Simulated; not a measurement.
## Angle-resolved view of trilayer PbSnS2

Aim: the bands that angle-resolved photoemission would see on trilayer PbSnS2, and the vacuum level.

Program: an electronic-structure code. Level of theory: DFT, PBEsol, plane-wave PAW, default files, scalar-relativistic, in the first sound run; inputs show where later runs differ. Results are calculated unless marked as measured.

**1. The structure**

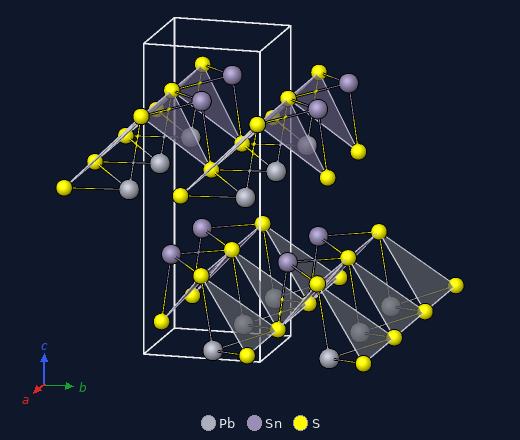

The starting structure, seen slightly off an axis (lead light grey, tin purple, sulfur yellow). 2×2×1 cells are drawn. Some periodic images of atoms are drawn too.

**2. The crystal that the slab is cut from**

The crystal itself, as given and without relaxation, is the reference for what the surface changes.

input.yaml reads:

```yaml
crystal:
  lattice:
    - [4.099936, 0.0, 0.0]
    - [0.0, 4.425351, 0.0]
    - [0.0, 0.0, 11.701743]
  atoms:
    - { symbol: Pb, position: [0.0, 0.860059, 0.117517] }
    - { symbol: Pb, position: [0.0, 0.139941, 0.617517] }
    - { symbol: Sn, position: [0.5, 0.62986, 0.872967] }
    - { symbol: Sn, position: [0.5, 0.37014, 0.372967] }
    - { symbol: S, position: [0.5, 0.713665, 0.654081] }
    - { symbol: S, position: [0.5, 0.286335, 0.154081] }
    - { symbol: S, position: [0.0, 0.758012, 0.355436] }
    - { symbol: S, position: [0.0, 0.241988, 0.855436] }
kpoints:
  mp_grid: { grid: [6, 6, 2] }
scf:
  occupations: { method: fermi_dirac, width: 0.02 }
  n_extra_bands: 4
hamiltonian:
  xc: pbesol
  pseudopotentials: { kind: paw }
output:
  forces: true
  stress: true
```

Launch:

```bash
$ dft run input.yaml --threads 4 --pin off --max-ram 14336MiB --backend cpu --events-out ev --progress --plain --runs-dir out
```

Numbers of over 12 decimals in the logs are rounded to 6 here.

Log:

```text
scf.n_extra_bands = 4 over 40 filled bands (N_el = 80.0): the run solves 44 bands
Engine: dft, aarch64-unknown-linux-gnu
Pseudopotentials: kind: paw
Pseudopotential: Pb, paw, valence charge 14, recommended cutoff 420 eV (normal), Pb.paw
Pseudopotential: Sn, paw, valence charge 14, recommended cutoff 420 eV (normal), Sn.paw
Pseudopotential: S, paw, valence charge 6, recommended cutoff 420 eV (normal), S.paw
Functional definition: PBEsol
  exchange = pbesol_x
  correlation = pbesol_c
Crystal: 8 atoms, lattice volume = 212.312 Å³
Basis set: ecut = 420 eV, 4137 PW (Γ), exchange–correlation on 60×60×160 points (8 copies of the dense FFT grid, shifted against one another)
Bands: 44, of which v1, the nominal top of the filled ones, is band 40 counted from 1 (39 counted from 0)
Symmetry: 4 space group operations
Space group: Pmc21 (ITA 26), of the structure as read, at distance tolerance 6.0e-5 Å
k-points: 32 of 72
Non-local potential: Pb, projectors of the file, l = 0: 2, l = 1: 2, l = 2: 2, l = 3: 2
Non-local potential: Sn, projectors of the file, l = 0: 2, l = 1: 2, l = 2: 2, l = 3: 2
Non-local potential: S, projectors of the file, l = 0: 2, l = 1: 2, l = 2: 2
PAW form: soft (Blöchl's): semilocal exchange-correlation on the pseudo side does not see the compensation charge
PAW frozen core: Pb, regenerated for the run's functional, and the local potential with it (the file was generated under x = pbe(κ = 0.804, μ = 0.219515), c = pbe(β = 0.066725))
PAW frozen core: Sn, regenerated for the run's functional, and the local potential with it (the file was generated under x = pbe(κ = 0.804, μ = 0.219515), c = pbe(β = 0.066725))
PAW frozen core: S, regenerated for the run's functional, and the local potential with it (the file was generated under x = pbe(κ = 0.804, μ = 0.219515), c = pbe(β = 0.066725))
PAW one-centre angular grid: Pb, 590 points (default); XC on 64 Gauss nodes
PAW one-centre angular grid: Sn, 590 points (default); XC on 64 Gauss nodes
PAW one-centre angular grid: S, 110 points (default); XC on 64 Gauss nodes
Initial density: superposition of atomic densities (neutral atoms: chi_scale 0, normalization atom), corrected by the library's trained network
Initial wavefunctions: pseudopotential atomic-orbital guess
Functional: x = pbesol(κ = 0.804, μ = 0.123457), c = pbesol(β = 0.046)
SCF iter   1: F=—  HF=-38952.916893 eV  |F-HF|=—  |Δ(HF+E_count)|=         —  Δρ=5.08e-3  dr2=1.11e-1  ethr=1.77e-3  ⟨swp⟩=7.1  Hψ=6272  notcnv=0
preconditioner: auto → Resta (q_TF=auto, 2.319 Å⁻¹)  ε∞=3.6  [insulator: Δε(μ)=0.737 eV  Ē_g=14.214 eV  σ=0.020 eV  W_gap=1.00  n_scr=48 (ndim 8)  ℏωp=22.8 eV  f_vac=0.000  D(μ)=0.00/eV (n_scr^D=0)  ε∞_Penn≈3.6]
SCF iter   2: F=—  HF=-38952.886771 eV  |F-HF|=—  |Δ(HF+E_count)|=   3.01e-2  Δρ=1.41e-3  dr2=4.87e-3  ethr=1.39e-4  ⟨swp⟩=2.1  Hψ=2169  notcnv=0
SCF iter   3: F=—  HF=-38952.885790 eV  |F-HF|=—  |Δ(HF+E_count)|=   9.81e-4  Δρ=5.39e-4  dr2=6.14e-4  ethr=6.08e-6  ⟨swp⟩=2.1  Hψ=2639  notcnv=0
SCF iter   4: F=—  HF=-38952.885817 eV  |F-HF|=—  |Δ(HF+E_count)|=   2.69e-5  Δρ=1.56e-4  dr2=6.10e-5  ethr=7.68e-7  ⟨swp⟩=2.0  Hψ=2368  notcnv=0
SCF iter   5: F=—  HF=-38952.885767 eV  |F-HF|=—  |Δ(HF+E_count)|=   5.02e-5  Δρ=3.07e-5  dr2=2.18e-6  ethr=7.63e-8  ⟨swp⟩=2.8  Hψ=2601  notcnv=0
SCF iter   6: F=—  HF=-38952.885768 eV  |F-HF|=—  |Δ(HF+E_count)|=   1.27e-6  Δρ=1.01e-5  dr2=2.94e-7  ethr=2.73e-9  ⟨swp⟩=2.8  Hψ=2611  notcnv=0
SCF iter   7: F=-38952.885768 eV  HF=-38952.885768 eV  |F-HF|=2.07e-8  |Δ(HF+E_count)|=   1.39e-7  Δρ=3.56e-6  dr2=4.32e-8  ethr=1.25e-10  ⟨swp⟩=5.0  Hψ=5245  notcnv=0
SCF 1 converged in 7 iterations: F = -38952.885768 eV  dr2 = 4.32e-8
  greatest PAW one-centre occupation: 0.992 electrons in one spin orbital (limit 2), on the Sn atom at site 3 (counted from 0), in its partial waves of l = 2
SCF converged after 7 iterations
Free energy (F): -38952.885768 eV
Harris-Foulkes:  -38952.885768 eV  (|F-HF|=2.07e-8)
Internal energy: -38952.885768 eV  (E = F + TS)
E sigma→0 (E₀):  -38952.885768 eV
Fermi energy:    7.692599 eV
--- Per-component energies (eV) ---
  E_band       = -376.131177
  E_kinetic    = 1366.886536
  E_local      = -4829.622746  (includes V_loc(G=0)·N_el)
  E_nonlocal   = 757.501590
  E_hartree    = 2261.111479
  E_xc         = -1579.323026
  E_vxc        = -805.734669  (∫ρ·V_xc dr)
  E_paw        = -30970.679877  (= ΣΔE_a)
  E_vpaw       = -1387.388174  (= ΣTr[D̂ρ^β])
  E_aug_tail   = 0.000100  (compensation charges beyond the density's cutoff)
  E_ewald      = -5959.701534
  E_core_change = 0.941710  (= ΣΔE_core)
  E_smearing   = -0.000000  (= −TS)
  E_closure    = 0.000000  (closes the sum)
  Σ components = -38952.885768   (vs F -38952.885768, Δ=0.00e0)
--- Forces (eV/Å), atoms counted from 1 ---
  atom   1  Pb     0.00000000     0.07159644     0.15225089
  atom   2  Pb     0.00000000    -0.07159644     0.15225089
  atom   3  Sn     0.00000000    -0.07352034    -0.11879877
  atom   4  Sn     0.00000000     0.07352034    -0.11879877
  atom   5  S      0.00000000     0.01747529     0.02769590
  atom   6  S      0.00000000    -0.01747529     0.02769590
  atom   7  S      0.00000000    -0.02249835    -0.06117389
  atom   8  S      0.00000000     0.02249835    -0.06117389
  max |Σ_I F_I| component: 5.17e-5 eV/Å
--- Stress (GPa, compression-positive) ---
       -2.706909       0.000000       0.000000
        0.000000      -3.013845       0.000000
        0.000000       0.000000      -2.794909
  P = ⅓ Tr σ = -2.8386 GPa (-28.386 kbar)
```

The job ended after 7.1 s (4 threads of Arm Neoverse V1, shared host; peak memory 0.62 GiB).

In the SCF lines HF is the Harris–Foulkes energy and dr2 the Hartree energy of the density residual, in eV; the loop may stop once dr2 is under the threshold and the program's other checks hold. Hψ counts applications of the Hamiltonian.

Numbers from this step:

```yaml
free_energy: -38952.8858 eV
fermi_energy: 7.693 eV
gap_by_band_count: 0.8027 eV
symmetry_operations: 4
pressure: -2.839 GPa
```

Forces of up to 0.17 eV/Å remain, so this geometry is not at rest at this level. At -2.8 GPa the cell is away from the equilibrium volume of this level: left free, it would shrink.

(Continued in part 2 of 5.)

[Logs are printed without paths, hosts, clocks, repeated set-up lines and the standing remarks that a program may print on its own settings, such as how far it seeks lower states.]

[Hosts, paths, dates, database ids (printed as entryN), source tags and the programs' standing remarks are cut or masked in the printed files.]

[Maps of the electrostatic potential energy from the program leave out the sawtooth potential of an applied field or a dipole correction, so their vacuum need not be flat; work functions include it.]
